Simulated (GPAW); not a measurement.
# Bands by layer and vacuum level of monolayer ScHCl, part 2 of 3

How far below the vacuum do the levels of monolayer ScHCl lie, and where along the normal do they sit?

GPAW 26.7.0; DFT, LDA, PAW datasets of GPAW, plane waves, scalar-relativistic.

So far: Starting point; The crystal that the slab is cut from.

## Step 3: Relaxing the atoms

System of this step: ScHCl. The cell holds 6 atoms: 2 Cl, 2 Sc and 2 H. Its edges and angles: a = 3.495 Å, b = 3.495 Å, c = 20.744 Å, α = 90.0°, β = 90.0°, γ = 120.0°. It derives from ScHCl. How the cell was made: sheets cut from a layered crystal; 1 sheet. Regions: L1, 1 atom (1 Cl); L2, 1 atom (1 Sc); L3, 1 atom (1 H); in, 2 atoms (1 H and 1 Sc); rest, 1 atom (1 Cl). Vacuum lies along c.

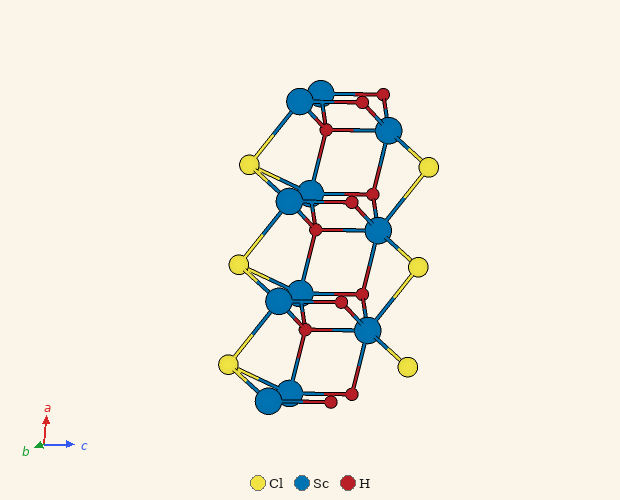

The cell of this step (chlorine yellow, scandium blue, hydrogen red). 3×1×1 cells are drawn. Some periodic images of atoms are drawn too.

The cut or typed positions aren't at rest, and spectra shift with geometry, so the relaxation comes first.

run.py

```python
import json
import numpy as np
from ase import Atoms
from ase.parallel import paropen
from gpaw import GPAW, PW, FermiDirac, Mixer, MixerDif, setup_paths
from ase.constraints import FixAtoms
from ase.optimize import BFGS
from ase.filters import FrechetCellFilter

atoms = Atoms(['Cl', 'Sc', 'H', 'H', 'Sc', 'Cl'],
              cell=[[3.495253, 0.0, 0.0], [-1.747627, 3.026978, 0.0], [0.0, 0.0, 20.743799]],
              scaled_positions=[[0.333333, 0.666667, 0.638446], [0.666667, 0.333333, 0.560479], [0.0, 0.0, 0.53601], [0.666667, 0.333333, 0.46399], [0.0, 0.0, 0.439521], [0.333333, 0.666667, 0.361554]],
              pbc=(True, True, True))
params = dict(mode=PW(500),
              xc='LDA',
              kpts={'size': (12, 12, 1), 'gamma': True},
              occupations=FermiDirac(0.05),
              nbands=-8,
              maxiter=200,
              txt='gs.txt',
              mixer=Mixer(0.05, 8, 80))
atoms.calc = calc = GPAW(**params)
opt = BFGS(FrechetCellFilter(atoms, mask=[1, 1, 0, 0, 0, 1]), trajectory='relax.traj', logfile='relax.log')
done = opt.run(fmax=0.03, steps=45)
atoms.get_potential_energy()
ef = calc.get_fermi_level()
nk, ns = len(calc.get_ibz_k_points()), calc.get_number_of_spins()
out = dict(free=atoms.get_potential_energy(force_consistent=True), ef=ef, nel=calc.get_number_of_electrons(), cell=atoms.cell[:], frac=atoms.get_scaled_positions(wrap=False),
           eig=[[calc.get_eigenvalues(k, s) for k in range(nk)] for s in range(ns)], forces=atoms.get_forces(apply_constraint=False), done=bool(done))
out['v'] = calc.get_electrostatic_potential().mean(axis=(0, 1))
with paropen('out.json', 'w') as f:
    json.dump(out, f, default=lambda a: a.tolist())
```

Started as:

```console
$ OMP_NUM_THREADS=1 mpirun -n 4 gpaw python run.py > run.log
```

Numbers of over 12 decimals in the logs are rounded to 6 here.

What it wrote:

```text
__  _  _
 | _ |_)|_||  |
 |__||  | ||/\| - 26.7.0

units:  Angstrom and eV
cores:  4
OpenMP: True

Versions:

Paths:

Git-hashes:

OMP_NUM_THREADS: 1

Environment variables:
  GPAW_CPUPY:          False
  GPAW_DEBUG:          False
  GPAW_MPI_BACKEND:    cgpaw
  GPAW_MPI_OPTIONS:    None
  GPAW_NO_C_EXTENSION: False
  GPAW_NO_GPU_MPI:     False
  GPAW_TRACE:          False
  GPAW_USE_GPUS:       False

Input parameters:
  mode=PW(ecut=500.0),
  kpts=MonkhorstPack(size=(12, 12, 1), gamma=True),
  maxiter=200,
  mixer=Pulay(name='pulay', nmaxold=8, beta=0.05, weight=80, sigma=0.015, g_ss=None),
  nbands=-8,
  occupations=Occupations(name='fermi-dirac', width=0.05, fixmagmom=False),
  xc=XC(name='LDA')

Diagonalizing LCAO Hamiltonian
Converting LCAO to pw mode

         Cl

            Sc

       H
            H
       Sc
         Cl

Atoms  # Å, Bohr magnetons
|   | symbol |         x |        y |         z |    initial magnetic moments |
|---|--------|-----------|----------|-----------|-----------------------------|
| 0 |     Cl | -0.000002 | 2.017986 | 13.243795 | ( 0.0000,  0.0000,  0.0000) |
| 1 |     Sc |  1.747628 | 1.008992 | 11.626464 | ( 0.0000,  0.0000,  0.0000) |
| 2 |      H |  0.000000 | 0.000000 | 11.118884 | ( 0.0000,  0.0000,  0.0000) |
| 3 |      H |  1.747628 | 1.008992 |  9.624915 | ( 0.0000,  0.0000,  0.0000) |
| 4 |     Sc |  0.000000 | 0.000000 |  9.117335 | ( 0.0000,  0.0000,  0.0000) |
| 5 |     Cl | -0.000002 | 2.017986 |  7.500004 | ( 0.0000,  0.0000,  0.0000) |

Unit cell  # Å
| periodic |         x |        y |         z |   lengths |     angles |
|----------|-----------|----------|-----------|-----------|------------|
|      yes |  3.495253 | 0.000000 |  0.000000 |  3.495253 |  90.000000 |
|      yes | -1.747627 | 3.026978 |  0.000000 |  3.495253 |  90.000000 |
|      yes |  0.000000 | 0.000000 | 20.743799 | 20.743799 | 120.000006 |

Number of symmetries: 1
Symmetry operations  # r_c * U_cc + t_c -> r_c
|   | kind |            matrix            |
|---|------|------------------------------|
| 0 |  E   |  1, 0, 0,  0, 1, 0,  0, 0, 1 |

BZ-sampling:
  Number of BZ points: 144
  Number of IBZ points: 74

  Monkhorst-Pack size: [12, 12, 1]
  Monkhorst-Pack shift: [0.041667, 0.041667, 0.0]

K-points  # in reciprocal-cell coordinates
|     |                                coordinates |     weight |
|-----|--------------------------------------------|------------|
|   0 | ( -0.00000000,  -0.00000000,   0.00000000) | 0.00694444 |
|   1 | ( -0.00000000,   0.08333333,   0.00000000) | 0.01388889 |
|   2 | ( -0.00000000,   0.16666667,   0.00000000) | 0.01388889 |
|   3 | ( -0.00000000,   0.25000000,   0.00000000) | 0.01388889 |
|   4 | ( -0.00000000,   0.33333333,   0.00000000) | 0.01388889 |
|   5 | ( -0.00000000,   0.41666667,   0.00000000) | 0.01388889 |
|   6 | ( -0.00000000,   0.50000000,   0.00000000) | 0.00694444 |
|   7 | (  0.08333333,  -0.41666667,   0.00000000) | 0.01388889 |
|   8 | (  0.08333333,  -0.33333333,   0.00000000) | 0.01388889 |
|   9 | (  0.08333333,  -0.25000000,   0.00000000) | 0.01388889 |
| ... |                                            |            |
|  73 | (  0.50000000,   0.50000000,   0.00000000) | 0.00694444 |

Plane wave coefficients: 5609
Cutoff: 500.0 eV

Spin-components: 1 (collinear spins)
Bands:           27
Projectors:      28
Spin-degeneracy: 2
Datatype:        complex128

  Storage: CPU
  Wave functions: 178_860_960 bytes (44_715_240 per core)
  Projectors: 192_109_920 bytes (48_027_480 per core)

Parallelization:
  kpt:    4
  domain: 1
  band:   1

Density:
  Valence electrons: 38.0
  Components: 1
  Grid points: [ 20  20 108]
  Charge: 0.0  # |e|

Potential:
  Grid points: [ 20  20 108]

species:
  Cl:
    name:    Chlorine
    Z:       17.0
    valence: 7
    core:    10
    charge:  0.0  # [|e|]
    file:    Cl.LDA.gz
    compensation charges:
      type: gauss
      rc: 0.25  # [Å]
      lmax: 2
    cutoffs:
      filter: 1.40  # [Å]
      core: 1.49  # [Å]
    projectors
    | kind |    occ | energy [eV] | rcut [Å] |
    |------|--------|-------------|----------|
    |   3s |  2.000 |     -20.688 |    0.794 |
    |   3p |  5.000 |      -8.701 |    0.794 |
    |    s |        |       6.523 |    0.794 |
    |    p |        |      18.511 |    0.794 |
    |    d |        |       0.000 |    0.794 |

    Using partial waves for Cl as LCAO basis

  Sc:
    name:    Scandium
    Z:       21.0
    valence: 11
    core:    10
    charge:  0.0  # [|e|]
    file:    Sc.LDA.gz
    compensation charges:
      type: gauss
      rc: 0.39  # [Å]
      lmax: 2
    cutoffs:
      filter: 2.14  # [Å]
      core: 1.08  # [Å]
    projectors
    | kind |    occ | energy [eV] | rcut [Å] |
    |------|--------|-------------|----------|
    |   3s |  2.000 |     -54.706 |    1.228 |
    |   4s |  2.000 |      -4.292 |    1.228 |
    |   3p |  6.000 |     -33.568 |    1.281 |
    |   4p |  0.000 |      -1.520 |    1.281 |
    |   3d |  1.000 |      -3.425 |    1.196 |
    |    d |        |      23.786 |    1.196 |

    Using partial waves for Sc as LCAO basis

  H:
    name:    Hydrogen
    Z:       1.0
    valence: 1
    core:    0
    charge:  0.0  # [|e|]
    file:    H.LDA.gz
    compensation charges:
      type: gauss
      rc: 0.15  # [Å]
      lmax: 2
    cutoffs:
      filter: 0.85  # [Å]
      core: 0.53  # [Å]
    projectors
    | kind |    occ | energy [eV] | rcut [Å] |
    |------|--------|-------------|----------|
    |   1s |  1.000 |      -6.353 |    0.476 |
    |    s |        |      20.858 |    0.476 |
    |    p |        |       0.000 |    0.476 |

    Using partial waves for H as LCAO basis

Reference energy: -66545.773608  # eV

eigensolver:
  PPCG
  Converge bands: occupied
  niter=2

density mixing:
  Pulay-Mixer
  Linear mixing parameters: 0.05
  Old densities: 8
  Fourier metric: weight=80, sigma=0.015

occupation numbers:
  Fermi-Dirac:
    width: 0.0500  # eV

poisson solver:
  ecut: 4000.0  # eV

xc functional:
  name: None

Initialization done in: 2.365 s

convergence criteria:
- Maximum [total energy] change in last 3 cyles: 0.0005 eV / valence electron
- Maximum integral of absolute [dens]ity change: 0.0001 electrons / valence electron
- Maximum integral of absolute [eigenst]ate change: 4e-08 eV^2 / valence electron
maximum number of iterations: 200

SCF iterations
|iter     |     time |      energy | eigst |  dens |
|---------|----------|-------------|-------|-------|
|iter:   1|       0s |  -32.075949 | +0.63 |       |
|iter:   2|       4s |  -31.811972 | -0.75 | -1.21 |
[...]
Cl

            Sc

       H
            H
       Sc
         Cl

Atoms  # Å, Bohr magnetons
|   | symbol |         x |        y |         z |    initial magnetic moments |
|---|--------|-----------|----------|-----------|-----------------------------|
| 0 |     Cl | -0.000001 | 1.961905 | 13.201939 | ( 0.0000,  0.0000,  0.0000) |
| 1 |     Sc |  1.699061 | 0.980951 | 11.622353 | ( 0.0000,  0.0000,  0.0000) |
| 2 |      H | -0.000001 | 0.000001 | 11.102406 | ( 0.0000,  0.0000,  0.0000) |
| 3 |      H |  1.699060 | 0.980952 |  9.641365 | ( 0.0000,  0.0000,  0.0000) |
| 4 |     Sc | -0.000000 | 0.000000 |  9.121407 | ( 0.0000,  0.0000,  0.0000) |
| 5 |     Cl | -0.000000 | 1.961905 |  7.541861 | ( 0.0000,  0.0000,  0.0000) |

Unit cell  # Å
| periodic |         x |        y |         z |   lengths |     angles |
|----------|-----------|----------|-----------|-----------|------------|
|      yes |  3.398120 | 0.000000 |  0.000000 |  3.398120 |  90.000000 |
|      yes | -1.699060 | 2.942857 |  0.000000 |  3.398119 |  90.000000 |
|      yes |  0.000000 | 0.000000 | 20.743799 | 20.743799 | 120.000010 |

Number of symmetries: 1
Symmetry operations  # r_c * U_cc + t_c -> r_c
|   | kind |            matrix            |
|---|------|------------------------------|
| 0 |  E   |  1, 0, 0,  0, 1, 0,  0, 0, 1 |

BZ-sampling:
  Number of BZ points: 144
  Number of IBZ points: 74

  Monkhorst-Pack size: [12, 12, 1]
  Monkhorst-Pack shift: [0.041667, 0.041667, 0.0]

K-points  # in reciprocal-cell coordinates
|     |                                coordinates |     weight |
|-----|--------------------------------------------|------------|
[...]
|   3 | ( -0.00000000,   0.25000000,   0.00000000) | 0.01388889 |
|   4 | ( -0.00000000,   0.33333333,   0.00000000) | 0.01388889 |
|   5 | ( -0.00000000,   0.41666667,   0.00000000) | 0.01388889 |
|   6 | ( -0.00000000,   0.50000000,   0.00000000) | 0.00694444 |
|   7 | (  0.08333333,  -0.41666667,   0.00000000) | 0.01388889 |
|   8 | (  0.08333333,  -0.33333333,   0.00000000) | 0.01388889 |
|   9 | (  0.08333333,  -0.25000000,   0.00000000) | 0.01388889 |
| ... |                                            |            |
|  73 | (  0.50000000,   0.50000000,   0.00000000) | 0.00694444 |

Plane wave coefficients: 5307
Cutoff: 500.0 eV

Spin-components: 1 (collinear spins)
Bands:           27
Projectors:      28
Spin-degeneracy: 2
Datatype:        complex128

  Storage: CPU
  Wave functions: 169_654_176 bytes (42_413_544 per core)
  Projectors: 182_221_152 bytes (45_555_288 per core)

Parallelization:
  kpt:    4
  domain: 1
  band:   1

Density:
  Valence electrons: 38.0
  Components: 1
  Grid points: [ 18  18 108]
  Charge: 0.0  # |e|

Potential:
  Grid points: [ 18  18 108]

species:
  Cl:
    name:    Chlorine
    Z:       17.0
    valence: 7
    core:    10
    charge:  0.0  # [|e|]
    file:    Cl.LDA.gz
    compensation charges:
      type: gauss
      rc: 0.25  # [Å]
      lmax: 2
    cutoffs:
      filter: 1.40  # [Å]
      core: 1.49  # [Å]
    projectors
    | kind |    occ | energy [eV] | rcut [Å] |
    |------|--------|-------------|----------|
    |   3s |  2.000 |     -20.688 |    0.794 |
    |   3p |  5.000 |      -8.701 |    0.794 |
    |    s |        |       6.523 |    0.794 |
    |    p |        |      18.511 |    0.794 |
    |    d |        |       0.000 |    0.794 |

    Using partial waves for Cl as LCAO basis

  Sc:
    name:    Scandium
    Z:       21.0
    valence: 11
    core:    10
    charge:  0.0  # [|e|]
    file:    Sc.LDA.gz
    compensation charges:
      type: gauss
      rc: 0.39  # [Å]
      lmax: 2
    cutoffs:
      filter: 2.14  # [Å]
      core: 1.08  # [Å]
    projectors
    | kind |    occ | energy [eV] | rcut [Å] |
    |------|--------|-------------|----------|
    |   3s |  2.000 |     -54.706 |    1.228 |
    |   4s |  2.000 |      -4.292 |    1.228 |
    |   3p |  6.000 |     -33.568 |    1.281 |
    |   4p |  0.000 |      -1.520 |    1.281 |
    |   3d |  1.000 |      -3.425 |    1.196 |
    |    d |        |      23.786 |    1.196 |

    Using partial waves for Sc as LCAO basis

  H:
    name:    Hydrogen
    Z:       1.0
    valence: 1
    core:    0
    charge:  0.0  # [|e|]
    file:    H.LDA.gz
    compensation charges:
      type: gauss
      rc: 0.15  # [Å]
      lmax: 2
    cutoffs:
      filter: 0.85  # [Å]
      core: 0.53  # [Å]
    projectors
    | kind |    occ | energy [eV] | rcut [Å] |
    |------|--------|-------------|----------|
    |   1s |  1.000 |      -6.353 |    0.476 |
    |    s |        |      20.858 |    0.476 |
    |    p |        |       0.000 |    0.476 |

    Using partial waves for H as LCAO basis

Reference energy: -66545.773608  # eV

eigensolver:
  PPCG
  Converge bands: occupied
  niter=2

density mixing:
  Pulay-Mixer
  Linear mixing parameters: 0.05
  Old densities: 8
  Fourier metric: weight=80, sigma=0.015

occupation numbers:
  Fermi-Dirac:
    width: 0.0500  # eV

poisson solver:
  ecut: 4000.0  # eV

xc functional:
  name: None

Initialization done in: 0.573 s

convergence criteria:
- Maximum [total energy] change in last 3 cyles: 0.0005 eV / valence electron
- Maximum integral of absolute [dens]ity change: 0.0001 electrons / valence electron
- Maximum integral of absolute [eigenst]ate change: 4e-08 eV^2 / valence electron
maximum number of iterations: 200

SCF iterations
|iter     |     time |      energy | eigst |  dens |
|---------|----------|-------------|-------|-------|
|iter:   1|     674s |  -30.881624 | -0.98 |       |
|iter:   2|     679s |  -30.821687 | -1.90 | -1.73 |
|iter:   3|     684s |  -30.711166 | -1.17 | -1.81 |
|iter:   4|     689s |  -30.711297 | -2.21 | -2.29 |
|iter:   5|     694s |  -30.701757c| -2.05 | -2.30 |
|iter:   6|     699s |  -30.701851c| -3.24 | -2.86 |
|iter:   7|     704s |  -30.701910c| -4.21 | -2.90 |
|iter:   8|     709s |  -30.701764c| -4.07 | -3.06 |
|iter:   9|     714s |  -30.701795c| -4.44 | -3.50 |
|iter:  10|     719s |  -30.701759c| -4.57 | -3.51 |
|iter:  11|     724s |  -30.701760c| -5.76 | -4.06c|
|iter:  12|     728s |  -30.701760c| -6.75 | -4.38c|
|iter:  13|     733s |  -30.701761c| -6.89 | -4.44c|
|iter:  14|     738s |  -30.701760c| -6.83 | -4.74c|
|iter:  15|     740s |  -30.701760c| -7.67c| -5.01c|

Converged in 15 steps
SCF loop duration: 70.756 s (4.717 s/step)
Energy contributions relative to reference atoms: (reference = -66545.773608)

Energy contributions:
  Kinetic:          22.603198
  Coulomb:         -22.882606
  Zero:              0.343749
  External:          0.000000
  Xc:              -30.761599
  Entropy:          -0.009004
  Spinorbit:         0.000000
  ----------------------------
  Free energy:     -30.706262
  Extrapolated:    -30.701760

dipole moment: (-2.492210, -9.112557, 0.000017)  # |e|*Ang

Fermi level: 0.419
Eigenvalues  # (at kpt = [-0.000, -0.000, 0.000])
| band index |      eig [eV] | occ [0-2] |
|------------|---------------|-----------|
[...]
|        ... |               |           |
[...]
|         22 |         1.417 |     0.000 |
|         23 |         1.913 |     0.000 |
|         24 |         1.913 |     0.000 |
|         25 |         2.971 |     0.000 |
|         26 |         2.971 |     0.000 |

No gap
No difference between direct/indirect transitions

Stress tensor  # eV/Ang^3
|         x |         y |         z |
|-----------|-----------|-----------|
| -0.000052 |  0.000000 | -0.000000 |
|  0.000000 | -0.000051 |  0.000000 |
| -0.000000 |  0.000000 |  0.001357 |

Stress computation time: 2.995  # s

Forces  # eV/Ang
|        x |        y |        z |
|----------|----------|----------|
|  0.00001 | -0.00001 | -0.00919 |  # Cl   0
| -0.00002 |  0.00002 | -0.00589 |  # Sc   1
|  0.00001 | -0.00001 | -0.02577 |  # H    2
|  0.00000 |  0.00000 |  0.02572 |  # H    3
|  0.00000 | -0.00000 |  0.00626 |  # Sc   4
| -0.00000 |  0.00000 |  0.00890 |  # Cl   5

Force computation time: 0.414  # s
```

Wall time 13 min (4 MPI ranks of Arm Neoverse V1, shared host); 50 min of CPU time.

Step by step:

| step | energy less that of the first step (eV) | largest force (eV/Å) | volume (Å³) |
| --- | --- | --- | --- |
| 1 | 0.0000 | 0.5531 | 219.47 |
| 2 | -0.0175 | 0.4606 | 218.91 |
| 3 | -0.0685 | 0.4566 | 215.14 |
| 4 | -0.0757 | 0.4159 | 214.56 |
| 5 | -0.1026 | 0.1199 | 209.65 |
| 6 | -0.1038 | 0.0916 | 210.04 |
| 7 | -0.1045 | 0.0883 | 210.07 |
| 8 | -0.1064 | 0.0527 | 209.59 |
| 9 | -0.1071 | 0.0577 | 208.75 |
| 10 | -0.1068 | 0.0258 | 207.44 |

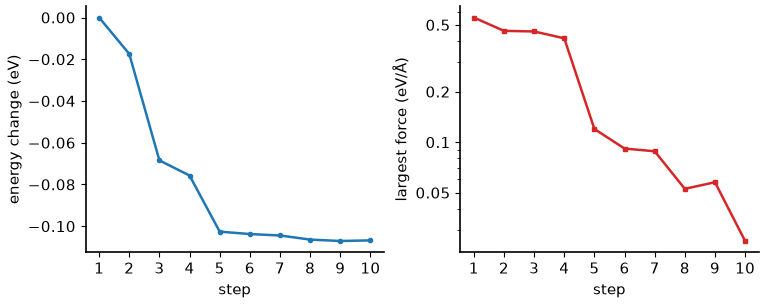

Energy and largest force along the relaxation.

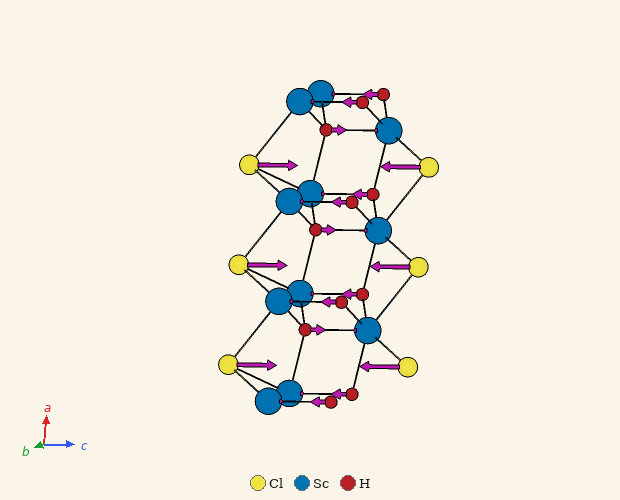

Displacements in the relaxation, exaggerated, measured against the changing cell; the longest in the cell stands for 0.04 Å. 3×1×1 cells are drawn. Some periodic images of atoms are drawn too.

| cell as run | before | after | change |
| --- | --- | --- | --- |
| a (Å) | 3.495 | 3.398 | -2.8 % |
| b (Å) | 3.495 | 3.398 | -2.8 % |

The atoms that moved most (Å, along periodic axes as changes of fractional coordinates times the final cell, across vacuum about the mean position):

| atom | dx | dy | dz | length |
| --- | --- | --- | --- | --- |
| Cl6 | 0.000 | 0.000 | 0.042 | 0.042 |
| Cl1 | 0.000 | 0.000 | -0.042 | 0.042 |
| H3 | 0.000 | 0.000 | -0.016 | 0.016 |
| H4 | 0.000 | 0.000 | 0.016 | 0.016 |

Final coordinates:

```cif
data_structure
_symmetry_space_group_name_H-M 'P 1'
_symmetry_Int_Tables_number 1
_cell_length_a 3.3981
_cell_length_b 3.3981
_cell_length_c 20.7438
_cell_angle_alpha 90.000
_cell_angle_beta 90.000
_cell_angle_gamma 120.000
_cell_volume 207.44
loop_
_atom_site_label
_atom_site_type_symbol
_atom_site_fract_x
_atom_site_fract_y
_atom_site_fract_z
_atom_site_occupancy
Cl1 Cl 0.33333 0.66667 0.63643 1
Sc2 Sc 0.66667 0.33333 0.56028 1
H3 H 0.00000 0.00000 0.53522 1
H4 H 0.66667 0.33333 0.46478 1
Sc5 Sc 0.00000 0.00000 0.43972 1
Cl6 Cl 0.33333 0.66667 0.36357 1
```

This step gave:

```
free energy               : -30.71 eV
Fermi energy              : 0.4189 eV
work function, upper face : 4.024 eV
work function, lower face : 4.024 eV
```

The relaxation ends with a reported largest force of 0.026 eV/Å.

[end of part 2 of 3]

[Logs are printed without paths, hosts, clocks, repeated set-up lines and the standing remarks that a program may print on its own settings, such as how far it seeks lower states.]

[Hosts, paths, dates, database ids (printed as entryN), source tags and the programs' standing remarks are cut or masked in the printed files.]

[Maps of the electrostatic potential energy from the unnamed code leave out the sawtooth potential of an applied field or a dipole correction, so their vacuum need not be flat; work functions include it.]
